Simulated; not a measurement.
# AlGaH (quartet): wB97M-V, B2PLYP, PBE-QIDH, RPA-PBE over vertical spin and charge gaps and displaced geometries, cc-pVTZ

How well do these functionals follow the top wave-function level for AlGaH (quartet) over vertical spin and charge gaps and displaced geometries?

The runs use an electronic-structure code, Gaussian basis; cc-pVTZ, all electrons in the functionals, frozen cores in the correlation of double hybrids and RPA.

Plan: wB97M-V, B2PLYP, PBE-QIDH, RPA-PBE, at charge 0, quartet; charge 0, doublet; charge 0, sextet; charge 1, triplet; charge 1, quintet; displaced geometry v1; displaced geometry v2 (not every functional at every point).

23 further runs of the same task are left out: 2 for a known fault of the program, 7 that didn't finish, 14 set aside as unsound or not needed.

## (1) The geometry

The geometry is a PBE0/def2-TZVP stationary point (not a proven minimum). No spin-orbit coupling is included. The filled d shell of Ga may be among the frozen orbitals whatever the setting's name suggests; the logs give the count.

3 atoms, charge 0, spin multiplicity 4.

Atoms are counted from 1 here; the program's logs count them from 0.

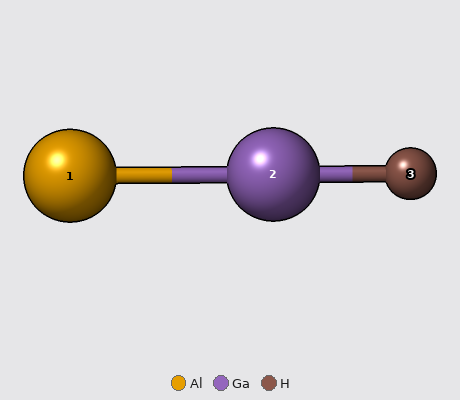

The geometry (aluminium amber, gallium purple, hydrogen brown); atoms are numbered from 1 in the order of the file.

No dispersion term is added; wB97M-V holds VV10 nonlocal correlation.

The geometry shown and the zero of energy belong to the point charge 0, quartet. The yardstick, UCCSDT(Q), and other wave-function levels (R restricted, U unrestricted, valence and pair active spaces) come from earlier runs.

## (2) wB97M-V, charge 0, quartet

in.yaml reads:

```yaml
crystal:
  periodic: [false, false, false]
  atoms:
    - {symbol: Al, position_ang: [0.000000, 0.000000, 2.058500]}
    - {symbol: Ga, position_ang: [0.000000, 0.000000, -0.249900]}
    - {symbol: H, position_ang: [0.000000, 0.000000, -1.808600]}
basis:
  gaussian: {orbitals: cc-pVTZ}
magnetization: {spin_polarized: true, initial_magnetization: 3}
hamiltonian: {xc: {name: wB97M-V}}
output: {forces: true, orbitals: {seedname: orbitals}}
```

Command:

```
> dft run in.yaml --threads 1 --pin off --events-out ev --progress --plain --max-ram 2393MiB
```

Standard output, shortened:

```text
Functional definition: wB97M-V
  name "wB97M-V"
  cite "Mardirossian & Head-Gordon, J. Chem. Phys. 144, 214110 (2016) doi:10.1063/1.4952647"
  cite "Becke, J. Chem. Phys. 107, 8554 (1997) doi:10.1063/1.475007"
  cite "Vydrov & Van Voorhis, J. Chem. Phys. 133, 244103 (2010) doi:10.1063/1.3521275"
  # Of w^i u^j: cxij and so on, Table III.
[...]
  gx(w, u) = 1 - cx + cx01*u + cx10*w
  gss(w, u) = css00 + css04*u^4 + css10*w + css20*w^2 + css43*w^4*u^3
  gos(w, u) = cos00 + cos10*w + (cos20 + cos21*u)*w^2 + (cos60 + cos61*u)*w^6
[...]
      + integral(e_c_pw_mod_opposite_spin*gos(b97_w_opposite, b97_u_opposite)) + vv10(b, c)
713 factors; their error is unknown
166 factors; integrals over basis functions are off by at most 6.4e-5 eV
[...]
mean field -58986.08188337 eV, -2167.6985270114 hartree, gradient 6.7e-5 eV, S^2 3.755108; 0 other end points of the search recorded, 0 dependent functions left out
[...]
reference -58986.08191859 eV, -2167.6985283060 hartree; 24, 21 occupied and 67, 70 virtual orbitals, 713 factors
Total energy: -58986.08191859 eV, -2167.6985283060 hartree
Atom 0 at     0.000000     0.000000     2.058500 Å, force     0.000000     0.000000    -0.123678 eV/Å
Atom 1 at     0.000000     0.000000    -0.249900 Å, force     0.000000    -0.000000    -0.025967 eV/Å
Atom 2 at     0.000000     0.000000    -1.808600 Å, force    -0.000000     0.000000     0.149645 eV/Å
Dipole moment:    -0.000000     0.000000     0.194636 e Å
```

It took 16 s on 1 thread of Arm Neoverse V1, shared host.

From the report: ⟨S²⟩ of the determinant 3.755 (pure quartet: 3.75).

## (3) wB97M-V, charge 0, doublet

Changes to in.yaml since step 2:

```diff
@@ -8,3 +8,3 @@
   gaussian: {orbitals: cc-pVTZ}
-magnetization: {spin_polarized: true, initial_magnetization: 3}
+magnetization: {spin_polarized: true, initial_magnetization: 1}
 hamiltonian: {xc: {name: wB97M-V}}
```

Launched as before.

Standard output, shortened:

```text
Functional definition: wB97M-V
  name "wB97M-V"
  cite "Mardirossian & Head-Gordon, J. Chem. Phys. 144, 214110 (2016) doi:10.1063/1.4952647"
  cite "Becke, J. Chem. Phys. 107, 8554 (1997) doi:10.1063/1.475007"
  cite "Vydrov & Van Voorhis, J. Chem. Phys. 133, 244103 (2010) doi:10.1063/1.3521275"
  # Of w^i u^j: cxij and so on, Table III.
[...]
  gx(w, u) = 1 - cx + cx01*u + cx10*w
  gss(w, u) = css00 + css04*u^4 + css10*w + css20*w^2 + css43*w^4*u^3
  gos(w, u) = cos00 + cos10*w + (cos20 + cos21*u)*w^2 + (cos60 + cos61*u)*w^6
[...]
      + integral(e_c_pw_mod_opposite_spin*gos(b97_w_opposite, b97_u_opposite)) + vv10(b, c)
713 factors; their error is unknown
166 factors; integrals over basis functions are off by at most 6.4e-5 eV
[...]
mean field -58986.73108319 eV, -2167.7223846650 hartree, gradient 2.8e-5 eV, S^2 0.751855; 2 other end points of the search recorded, 0 dependent functions left out
[...]
reference -58986.73112044 eV, -2167.7223860338 hartree; 23, 22 occupied and 68, 69 virtual orbitals, 713 factors
Total energy: -58986.73112044 eV, -2167.7223860338 hartree
Atom 0 at     0.000000     0.000000     2.058500 Å, force     0.000000     0.000000     2.486464 eV/Å
Atom 1 at     0.000000     0.000000    -0.249900 Å, force     0.000000    -0.000000    -2.108789 eV/Å
Atom 2 at     0.000000     0.000000    -1.808600 Å, force    -0.000000     0.000000    -0.377675 eV/Å
Dipole moment:    -0.000000     0.000000    -0.148591 e Å
```

It took 38 s on 1 thread of Arm Neoverse V1, shared host; peak memory 0.4 GiB.

From the report: ⟨S²⟩ of the determinant 0.752 (pure doublet: 0.75).

From charge 0, quartet: -62.6 kJ/mol.

## (4) wB97M-V, charge 0, sextet

Changes to in.yaml since step 3:

```diff
@@ -8,4 +8,4 @@
   gaussian: {orbitals: cc-pVTZ}
-magnetization: {spin_polarized: true, initial_magnetization: 1}
+magnetization: {spin_polarized: true, initial_magnetization: 5}
 hamiltonian: {xc: {name: wB97M-V}}
-output: {forces: true, orbitals: {seedname: orbitals}}
+output: {orbitals: {seedname: orbitals}}
```

Same command.

Standard output, shortened:

```text
Functional definition: wB97M-V
  name "wB97M-V"
  cite "Mardirossian & Head-Gordon, J. Chem. Phys. 144, 214110 (2016) doi:10.1063/1.4952647"
  cite "Becke, J. Chem. Phys. 107, 8554 (1997) doi:10.1063/1.475007"
  cite "Vydrov & Van Voorhis, J. Chem. Phys. 133, 244103 (2010) doi:10.1063/1.3521275"
  # Of w^i u^j: cxij and so on, Table III.
[...]
  gx(w, u) = 1 - cx + cx01*u + cx10*w
  gss(w, u) = css00 + css04*u^4 + css10*w + css20*w^2 + css43*w^4*u^3
  gos(w, u) = cos00 + cos10*w + (cos20 + cos21*u)*w^2 + (cos60 + cos61*u)*w^6
[...]
      + integral(e_c_pw_mod_opposite_spin*gos(b97_w_opposite, b97_u_opposite)) + vv10(b, c)
713 factors; their error is unknown
166 factors; integrals over basis functions are off by at most 6.4e-5 eV
[...]
mean field -58979.78871315 eV, -2167.4672572717 hartree, gradient 3.4e-5 eV, S^2 8.754021; 1 other end points of the search recorded, 0 dependent functions left out
reference -58979.78874738 eV, -2167.4672585294 hartree; 25, 20 occupied and 66, 71 virtual orbitals, 713 factors
Total energy: -58979.78874738 eV, -2167.4672585294 hartree
```

Wall time 18 s (1 thread of Arm Neoverse V1, shared host).

From the report: ⟨S²⟩ of the determinant 8.754 (pure sextet: 8.75).

From charge 0, quartet: +607.2 kJ/mol.

## (5) wB97M-V, charge 1, triplet

Changes to in.yaml since step 4:

```diff
@@ -8,4 +8,5 @@
   gaussian: {orbitals: cc-pVTZ}
-magnetization: {spin_polarized: true, initial_magnetization: 5}
+total_charge: 1
+magnetization: {spin_polarized: true, initial_magnetization: 2}
 hamiltonian: {xc: {name: wB97M-V}}
-output: {orbitals: {seedname: orbitals}}
+output: {forces: true, orbitals: {seedname: orbitals}}
```

Same command.

Standard output, shortened:

```text
Functional definition: wB97M-V
  name "wB97M-V"
  cite "Mardirossian & Head-Gordon, J. Chem. Phys. 144, 214110 (2016) doi:10.1063/1.4952647"
  cite "Becke, J. Chem. Phys. 107, 8554 (1997) doi:10.1063/1.475007"
  cite "Vydrov & Van Voorhis, J. Chem. Phys. 133, 244103 (2010) doi:10.1063/1.3521275"
  # Of w^i u^j: cxij and so on, Table III.
[...]
  gx(w, u) = 1 - cx + cx01*u + cx10*w
  gss(w, u) = css00 + css04*u^4 + css10*w + css20*w^2 + css43*w^4*u^3
  gos(w, u) = cos00 + cos10*w + (cos20 + cos21*u)*w^2 + (cos60 + cos61*u)*w^6
[...]
      + integral(e_c_pw_mod_opposite_spin*gos(b97_w_opposite, b97_u_opposite)) + vv10(b, c)
713 factors; their error is unknown
166 factors; integrals over basis functions are off by at most 6.4e-5 eV
[...]
mean field -58979.33050407 eV, -2167.4504183986 hartree, gradient 5.0e-5 eV, S^2 2.006112; 0 other end points of the search recorded, 0 dependent functions left out
[...]
reference -58979.33054462 eV, -2167.4504198888 hartree; 23, 21 occupied and 68, 70 virtual orbitals, 713 factors
Total energy: -58979.33054462 eV, -2167.4504198888 hartree
Atom 0 at     0.000000     0.000000     2.058500 Å, force    -0.000000     0.000000     1.459637 eV/Å
Atom 1 at     0.000000     0.000000    -0.249900 Å, force     0.000000    -0.000000    -1.748995 eV/Å
Atom 2 at     0.000000     0.000000    -1.808600 Å, force    -0.000000     0.000000     0.289359 eV/Å
Dipole moment:    -0.000000     0.000000     0.678878 e Å
```

Wall time 15 s (1 thread of Arm Neoverse V1, shared host).

From the report: ⟨S²⟩ of the determinant 2.006 (pure triplet: 2.00).

From charge 0, quartet: +651.4 kJ/mol.

## (6) wB97M-V, charge 1, quintet

Changes to in.yaml since step 5:

```diff
@@ -9,4 +9,4 @@
 total_charge: 1
-magnetization: {spin_polarized: true, initial_magnetization: 2}
+magnetization: {spin_polarized: true, initial_magnetization: 4}
 hamiltonian: {xc: {name: wB97M-V}}
-output: {forces: true, orbitals: {seedname: orbitals}}
+output: {orbitals: {seedname: orbitals}}
```

The command is unchanged.

Standard output, shortened:

```text
Functional definition: wB97M-V
  name "wB97M-V"
  cite "Mardirossian & Head-Gordon, J. Chem. Phys. 144, 214110 (2016) doi:10.1063/1.4952647"
  cite "Becke, J. Chem. Phys. 107, 8554 (1997) doi:10.1063/1.475007"
  cite "Vydrov & Van Voorhis, J. Chem. Phys. 133, 244103 (2010) doi:10.1063/1.3521275"
  # Of w^i u^j: cxij and so on, Table III.
[...]
  gx(w, u) = 1 - cx + cx01*u + cx10*w
  gss(w, u) = css00 + css04*u^4 + css10*w + css20*w^2 + css43*w^4*u^3
  gos(w, u) = cos00 + cos10*w + (cos20 + cos21*u)*w^2 + (cos60 + cos61*u)*w^6
[...]
      + integral(e_c_pw_mod_opposite_spin*gos(b97_w_opposite, b97_u_opposite)) + vv10(b, c)
713 factors; their error is unknown
166 factors; integrals over basis functions are off by at most 6.4e-5 eV
[...]
mean field -58975.01773353 eV, -2167.2919270044 hartree, gradient 1.4e-5 eV, S^2 6.006279; 0 other end points of the search recorded, 0 dependent functions left out
reference -58975.01777162 eV, -2167.2919284044 hartree; 24, 20 occupied and 67, 71 virtual orbitals, 713 factors
Total energy: -58975.01777162 eV, -2167.2919284044 hartree
```

Wall time 15 s (1 thread of Arm Neoverse V1, shared host).

From the report: ⟨S²⟩ of the determinant 6.006 (pure quintet: 6.00).

From charge 0, quartet: +1067.5 kJ/mol.

## (7) wB97M-V, displaced geometry v1

in.yaml reads:

```yaml
crystal:
  periodic: [false, false, false]
  atoms:
    - {symbol: Al, position_ang: [-0.015433, -0.009008, 2.080140]}
    - {symbol: Ga, position_ang: [-0.016266, -0.025151, -0.239413]}
    - {symbol: H, position_ang: [0.031698, 0.034159, -1.840727]}
basis:
  gaussian: {orbitals: cc-pVTZ}
magnetization: {spin_polarized: true, initial_magnetization: 3}
hamiltonian: {xc: {name: wB97M-V}}
output: {orbitals: {seedname: orbitals}}
```

Launched as before.

Standard output, shortened:

```text
Functional definition: wB97M-V
  name "wB97M-V"
  cite "Mardirossian & Head-Gordon, J. Chem. Phys. 144, 214110 (2016) doi:10.1063/1.4952647"
  cite "Becke, J. Chem. Phys. 107, 8554 (1997) doi:10.1063/1.475007"
  cite "Vydrov & Van Voorhis, J. Chem. Phys. 133, 244103 (2010) doi:10.1063/1.3521275"
  # Of w^i u^j: cxij and so on, Table III.
[...]
  gx(w, u) = 1 - cx + cx01*u + cx10*w
  gss(w, u) = css00 + css04*u^4 + css10*w + css20*w^2 + css43*w^4*u^3
  gos(w, u) = cos00 + cos10*w + (cos20 + cos21*u)*w^2 + (cos60 + cos61*u)*w^6
[...]
      + integral(e_c_pw_mod_opposite_spin*gos(b97_w_opposite, b97_u_opposite)) + vv10(b, c)
713 factors; their error is unknown
166 factors; integrals over basis functions are off by at most 6.1e-5 eV
[...]
mean field -58986.05909741 eV, -2167.6976896430 hartree, gradient 8.4e-5 eV, S^2 3.755650; 0 other end points of the search recorded, 0 dependent functions left out
reference -58986.05913265 eV, -2167.6976909380 hartree; 24, 21 occupied and 67, 70 virtual orbitals, 713 factors
Total energy: -58986.05913265 eV, -2167.6976909380 hartree
```

It took 14 s on 1 thread of Arm Neoverse V1, shared host.

From the report: ⟨S²⟩ of the determinant 3.756 (pure quartet: 3.75).

From charge 0, quartet: +2.2 kJ/mol.

## (8) wB97M-V, displaced geometry v2

in.yaml reads:

```yaml
crystal:
  periodic: [false, false, false]
  atoms:
    - {symbol: Al, position_ang: [0.084376, 0.005225, 2.053498]}
    - {symbol: Ga, position_ang: [-0.080498, 0.013599, -0.243309]}
    - {symbol: H, position_ang: [-0.003878, -0.018825, -1.810189]}
basis:
  gaussian: {orbitals: cc-pVTZ}
magnetization: {spin_polarized: true, initial_magnetization: 3}
hamiltonian: {xc: {name: wB97M-V}}
output: {forces: true, orbitals: {seedname: orbitals}}
```

Same command.

Standard output, shortened:

```text
Functional definition: wB97M-V
  name "wB97M-V"
  cite "Mardirossian & Head-Gordon, J. Chem. Phys. 144, 214110 (2016) doi:10.1063/1.4952647"
  cite "Becke, J. Chem. Phys. 107, 8554 (1997) doi:10.1063/1.475007"
  cite "Vydrov & Van Voorhis, J. Chem. Phys. 133, 244103 (2010) doi:10.1063/1.3521275"
  # Of w^i u^j: cxij and so on, Table III.
[...]
  gx(w, u) = 1 - cx + cx01*u + cx10*w
  gss(w, u) = css00 + css04*u^4 + css10*w + css20*w^2 + css43*w^4*u^3
  gos(w, u) = cos00 + cos10*w + (cos20 + cos21*u)*w^2 + (cos60 + cos61*u)*w^6
[...]
      + integral(e_c_pw_mod_opposite_spin*gos(b97_w_opposite, b97_u_opposite)) + vv10(b, c)
713 factors; their error is unknown
166 factors; integrals over basis functions are off by at most 6.0e-5 eV
[...]
mean field -58986.07292161 eV, -2167.6981976728 hartree, gradient 7.4e-5 eV, S^2 3.755167; 0 other end points of the search recorded, 0 dependent functions left out
[...]
reference -58986.07295670 eV, -2167.6981989626 hartree; 24, 21 occupied and 67, 70 virtual orbitals, 713 factors
Total energy: -58986.07295670 eV, -2167.6981989626 hartree
Atom 0 at     0.084376     0.005225     2.053498 Å, force    -0.052754     0.010171    -0.043199 eV/Å
Atom 1 at    -0.080498     0.013599    -0.243309 Å, force     0.139442    -0.030735    -0.241216 eV/Å
Atom 2 at    -0.003878    -0.018825    -1.810189 Å, force    -0.086688     0.020564     0.284415 eV/Å
Dipole moment:     0.015843    -0.001047     0.198335 e Å
```

Run time: 17 s. Hardware: 1 thread of Arm Neoverse V1, shared host.

From the report: ⟨S²⟩ of the determinant 3.755 (pure quartet: 3.75).

From charge 0, quartet: +0.9 kJ/mol.

## (9) B2PLYP, charge 0, quartet

in.yaml reads:

```yaml
crystal:
  periodic: [false, false, false]
  atoms:
    - {symbol: Al, position_ang: [0.000000, 0.000000, 2.058500]}
    - {symbol: Ga, position_ang: [0.000000, 0.000000, -0.249900]}
    - {symbol: H, position_ang: [0.000000, 0.000000, -1.808600]}
basis:
  gaussian: {orbitals: cc-pVTZ}
magnetization: {spin_polarized: true, initial_magnetization: 3}
hamiltonian: {xc: {name: B2PLYP}}
correlation: {electrons: outside_noble_gas}
```

The command is unchanged.

Standard output, shortened:

```text
Functional definition: B2PLYP
  name "B2PLYP"
  cite "Grimme, J. Chem. Phys. 124, 034108 (2006) doi:10.1063/1.2148954"
  cite "Becke, Phys. Rev. A 38, 3098 (1988) doi:10.1103/PhysRevA.38.3098"
  cite "Lee, Yang & Parr, Phys. Rev. B 37, 785 (1988) doi:10.1103/PhysRevB.37.785"
[...]
582 factors; integrals over basis functions are off by at most 1.7e-3 eV
[...]
mean field -58974.04771888 eV, -2167.2562796237 hartree, gradient 2.5e-6 eV, S^2 3.755114; 2 other end points of the search recorded, 0 dependent functions left out
19 core orbitals not correlated: weight in the atoms' cores, before any rotation towards them, 0.996 or more for the frozen orbitals, at most 0.002 for the correlated occupied ones
reference -58974.04784061 eV, -2167.2562840970 hartree; 5, 2 occupied and 67, 70 virtual orbitals, 582 factors
second order -3.67073483 eV of doubles, -0.00000000 eV of singles
Total energy: -58975.03893901 eV, -2167.2927062915 hartree
```

Wall time 6 s (1 thread of Arm Neoverse V1, shared host).

From the report: ⟨S²⟩ of the determinant 3.755 (pure quartet: 3.75).

## (10) B2PLYP, charge 0, doublet

Changes to in.yaml since step 9:

```diff
@@ -8,3 +8,3 @@
   gaussian: {orbitals: cc-pVTZ}
-magnetization: {spin_polarized: true, initial_magnetization: 3}
+magnetization: {spin_polarized: true, initial_magnetization: 1}
 hamiltonian: {xc: {name: B2PLYP}}
```

The command is unchanged.

Standard output, shortened:

```text
Functional definition: B2PLYP
  name "B2PLYP"
  cite "Grimme, J. Chem. Phys. 124, 034108 (2006) doi:10.1063/1.2148954"
  cite "Becke, Phys. Rev. A 38, 3098 (1988) doi:10.1103/PhysRevA.38.3098"
  cite "Lee, Yang & Parr, Phys. Rev. B 37, 785 (1988) doi:10.1103/PhysRevB.37.785"
[...]
582 factors; integrals over basis functions are off by at most 1.7e-3 eV
[...]
mean field -58974.45481689 eV, -2167.2712401996 hartree, gradient 2.5e-6 eV, S^2 0.940231; 6 other end points of the search recorded, 0 dependent functions left out
19 core orbitals not correlated: weight in the atoms' cores, before any rotation towards them, 0.997 or more for the frozen orbitals, at most 0.002 for the correlated occupied ones
reference -58974.45493952 eV, -2167.2712447059 hartree; 4, 3 occupied and 68, 69 virtual orbitals, 582 factors
second order -3.76234770 eV of doubles, -0.00000000 eV of singles
Total energy: -58975.47077340 eV, -2167.3085759124 hartree
```

It took 14 s on 1 thread of Arm Neoverse V1, shared host.

From the report: ⟨S²⟩ of the determinant 0.940 (pure doublet: 0.75).

From charge 0, quartet: -41.7 kJ/mol.

## (11) B2PLYP, charge 0, sextet

Changes to in.yaml since step 10:

```diff
@@ -8,3 +8,3 @@
   gaussian: {orbitals: cc-pVTZ}
-magnetization: {spin_polarized: true, initial_magnetization: 1}
+magnetization: {spin_polarized: true, initial_magnetization: 5}
 hamiltonian: {xc: {name: B2PLYP}}
```

Same command.

Standard output, shortened:

```text
Functional definition: B2PLYP
  name "B2PLYP"
  cite "Grimme, J. Chem. Phys. 124, 034108 (2006) doi:10.1063/1.2148954"
  cite "Becke, Phys. Rev. A 38, 3098 (1988) doi:10.1103/PhysRevA.38.3098"
  cite "Lee, Yang & Parr, Phys. Rev. B 37, 785 (1988) doi:10.1103/PhysRevB.37.785"
[...]
582 factors; integrals over basis functions are off by at most 1.7e-3 eV
[...]
mean field -58968.17605283 eV, -2167.0404998762 hartree, gradient 9.4e-6 eV, S^2 8.758115; 2 other end points of the search recorded, 0 dependent functions left out
19 core orbitals not correlated: weight in the atoms' cores, before any rotation towards them, 0.993 or more for the frozen orbitals, at most 0.005 for the correlated occupied ones
reference -58968.17617692 eV, -2167.0405044365 hartree; 6, 1 occupied and 66, 71 virtual orbitals, 582 factors
second order -2.65820359 eV of doubles, -0.00000000 eV of singles
Total energy: -58968.89389189 eV, -2167.0668799751 hartree
```

Run time: 6.5 s. Hardware: 1 thread of Arm Neoverse V1, shared host.

From the report: ⟨S²⟩ of the determinant 8.758 (pure sextet: 8.75).

From charge 0, quartet: +592.9 kJ/mol.

## (12) B2PLYP, charge 1, triplet

Changes to in.yaml since step 11:

```diff
@@ -8,3 +8,4 @@
   gaussian: {orbitals: cc-pVTZ}
-magnetization: {spin_polarized: true, initial_magnetization: 5}
+total_charge: 1
+magnetization: {spin_polarized: true, initial_magnetization: 2}
 hamiltonian: {xc: {name: B2PLYP}}
```

The command is unchanged.

Standard output, shortened:

```text
Functional definition: B2PLYP
  name "B2PLYP"
  cite "Grimme, J. Chem. Phys. 124, 034108 (2006) doi:10.1063/1.2148954"
  cite "Becke, Phys. Rev. A 38, 3098 (1988) doi:10.1103/PhysRevA.38.3098"
  cite "Lee, Yang & Parr, Phys. Rev. B 37, 785 (1988) doi:10.1103/PhysRevB.37.785"
[...]
582 factors; integrals over basis functions are off by at most 1.7e-3 eV
[...]
mean field -58967.45775045 eV, -2167.0141027505 hartree, gradient 9.9e-6 eV, S^2 2.009362; 0 other end points of the search recorded, 0 dependent functions left out
19 core orbitals not correlated: weight in the atoms' cores, before any rotation towards them, 0.997 or more for the frozen orbitals, at most 0.002 for the correlated occupied ones
reference -58967.45788179 eV, -2167.0141075773 hartree; 4, 2 occupied and 68, 70 virtual orbitals, 582 factors
second order -2.86305720 eV of doubles, -0.00000000 eV of singles
Total energy: -58968.23090723 eV, -2167.0425157383 hartree
```

Run time: 5 s. Hardware: 1 thread of Arm Neoverse V1, shared host.

From the report: ⟨S²⟩ of the determinant 2.009 (pure triplet: 2.00).

From charge 0, quartet: +656.9 kJ/mol.

## (13) B2PLYP, charge 1, quintet

Changes to in.yaml since step 12:

```diff
@@ -9,3 +9,3 @@
 total_charge: 1
-magnetization: {spin_polarized: true, initial_magnetization: 2}
+magnetization: {spin_polarized: true, initial_magnetization: 4}
 hamiltonian: {xc: {name: B2PLYP}}
```

Launched as before.

Standard output, shortened:

```text
Functional definition: B2PLYP
  name "B2PLYP"
  cite "Grimme, J. Chem. Phys. 124, 034108 (2006) doi:10.1063/1.2148954"
  cite "Becke, Phys. Rev. A 38, 3098 (1988) doi:10.1103/PhysRevA.38.3098"
  cite "Lee, Yang & Parr, Phys. Rev. B 37, 785 (1988) doi:10.1103/PhysRevB.37.785"
[...]
582 factors; integrals over basis functions are off by at most 1.7e-3 eV
[...]
mean field -58963.47911705 eV, -2166.8678906700 hartree, gradient 9.5e-6 eV, S^2 6.014137; 0 other end points of the search recorded, 0 dependent functions left out
19 core orbitals not correlated: weight in the atoms' cores, before any rotation towards them, 0.993 or more for the frozen orbitals, at most 0.005 for the correlated occupied ones
reference -58963.47924421 eV, -2166.8678953432 hartree; 5, 1 occupied and 67, 71 virtual orbitals, 582 factors
second order -2.35840012 eV of doubles, -0.00000000 eV of singles
Total energy: -58964.11601225 eV, -2166.8912961368 hartree
```

Run time: 5.5 s. Hardware: 1 thread of Arm Neoverse V1, shared host.

From the report: ⟨S²⟩ of the determinant 6.014 (pure quintet: 6.00).

From charge 0, quartet: +1053.9 kJ/mol.

(Continued in part 2 of 2.)
